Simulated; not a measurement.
# PBr₅ seen along its three axes

PBr₅ (space group Pbcm, No. 57), with a = 5.836 Å, b = 17.639 Å and c = 8.393 Å. This is the relaxed structure, by PBEsol.

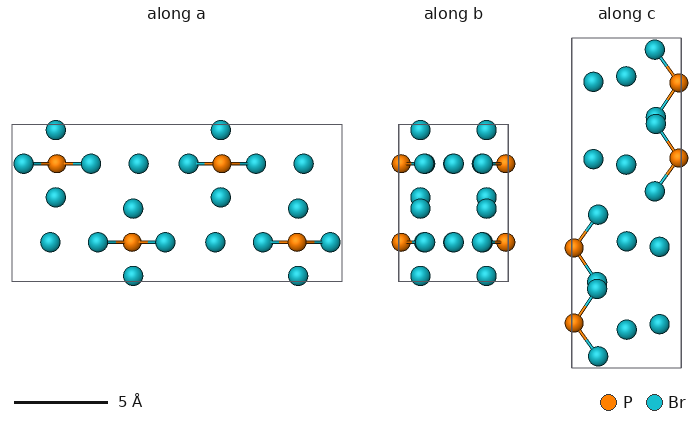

All three outlines are rectangles: b and c (17.64 by 8.39 Å) down a, a and c (5.84 by 8.39 Å) down b and a and b (5.84 by 17.64 Å) down c.

The structure is taken as given: this run doesn't tell whether it is the form that the compound takes at room conditions.

Run time: 5.2 min on 4 threads of Arm Neoverse V1, shared host (cell relaxation, PBEsol, PBr5, 24 atoms, k-mesh 5×2×3, cutoff 420 eV).
